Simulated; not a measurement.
# F in [He] 2s2 2p5: an all-electron calculation

Aim: the levels, the sizes of the orbitals and the parts of the energy of neutral fluorine.

Method: scalar-relativistic Kohn-Sham, LDA (Slater exchange, Perdew-Wang correlation), spin-unpolarised, spherical densities, point nucleus. Code: a radial shooting solver on a logarithmic mesh, Libxc functionals.

**The experiment to reproduce.**

From NIST: ionisation energy of F 17.4228 eV.

How close the calculation comes is told below.

## Step 1: The system

* element: fluorine (Z = 9)
* charge: 0
* electrons: 9
* configuration: [He] 2s2 2p5

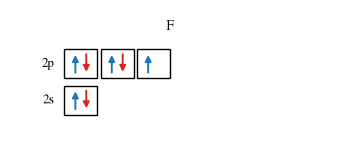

Occupation of the outer shells (arrows by Hund's rule).

In the logs a row gives level, spin channel, occupation and eigenvalue; Etot, Ekin, Encl (electron-nucleus), Eh (Hartree) and Exc are energies, all in hartree; err is the last residual, it the number of iterations.

## Step 2: Self-consistent calculation

The run's settings:

```text
Z 9
configuration [He] 2s2 2p5
relativity scalar-relativistic
functional lda,pw
spin unpolarised
nucleus point
c 137.035999084
```

Launch:

```console
$ python run_ks.py task.json out
```

The same process makes all the runs of this session.

Standard output:

```text
1s      1   2.0000         -24.21580941
2s      1   2.0000          -1.08958313
2p      1   5.0000          -0.41509345
Etot -99.18888383691177
Ekin 98.93646077312415
Encl -238.0679200726958
Eh 49.571391344000986
Exc -9.628815881341115
err 1.423046747602756e-09
it 13
```

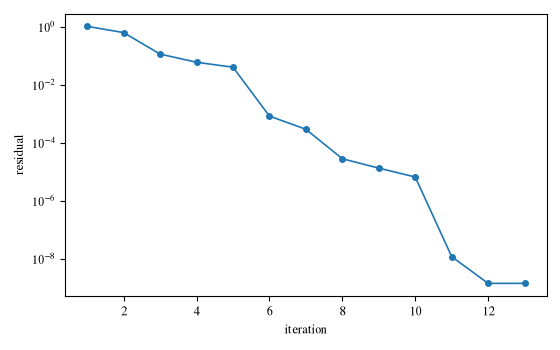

Residual of the self-consistent cycle.

## Step 3: Radial structure

From the orbitals of this run (lengths in bohr):

```
level  occupation  energy (eV)     <r>  outermost maximum (interpolated)  90 % within  nodes
   1s           2      -658.95  0.1772                             0.115        0.317      0
   2s           2      -29.649   1.010                             0.767         1.63      1
   2p           5      -11.295   1.104                             0.703         1.95      0
```

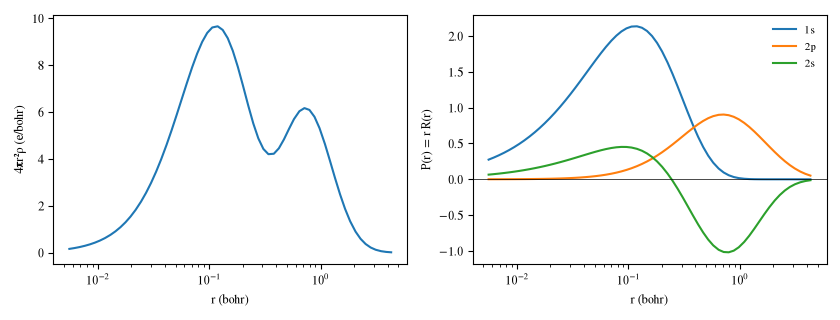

Radial density (left) and radial functions of outer levels (right).

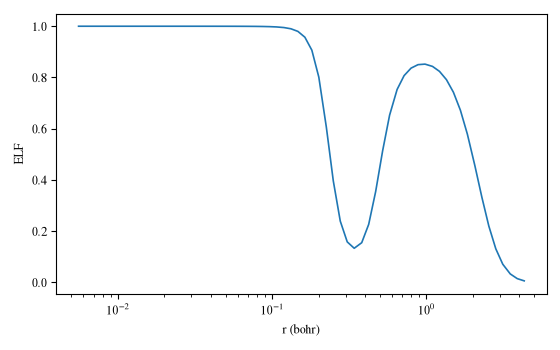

Electron localisation function against radius.

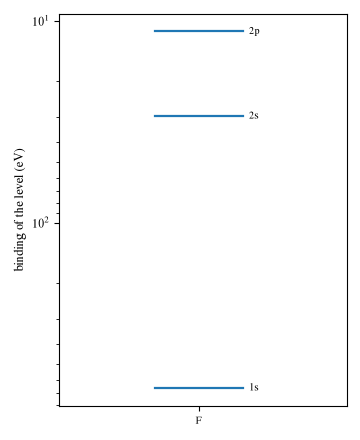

Level scheme on a logarithmic scale; filled levels blue, empty ones red.

Radial Coulomb (F) and exchange (G) integrals, eV:

```
integral  shells   value
      F0  2p, 2p  23.171
      F2  2p, 2p  10.134
      F0  2p, 2s  23.787
      G1  2p, 2s  14.261
      F0  2p, 1s  34.200
      G1  2p, 1s   3.621
      F0  2s, 2s  24.593
      F0  2s, 1s  35.207
      G0  2s, 1s   2.533
      F0  1s, 1s  144.69
```

X-ray form factor f at sin θ/λ (1/Å): 0.05: 8.81, 0.15: 7.51, 0.25: 5.80, 0.4: 3.75, 0.6: 2.33, 1: 1.48, 1.5: 1.11.

## Step 4: Results

```
                        quantity                value
                    total energy    -99.18888 hartree
exchange-correlation share of it               9.71 %
                            −T/E               0.9975
          highest occupied level       2p, -11.295 eV
    most extended occupied level  2p, <r> = 1.10 bohr
 radius at density 0.001 e/bohr³            3.12 bohr
    maxima of the radial density                    2
         ionisation energy, NIST     17.423 (exp.) eV
```

**Reading.** 2 principal shells are occupied and 2 maxima appear in the radial density. The top level binds by 11.295 eV, 65 % of the NIST ionisation energy of 17.423 eV; the potential of a semilocal functional falls off too fast, so its top eigenvalue is too shallow. Spin polarisation and multiplet splitting are left out.

The run behind this took 0.06 s on one thread (processor not recorded).
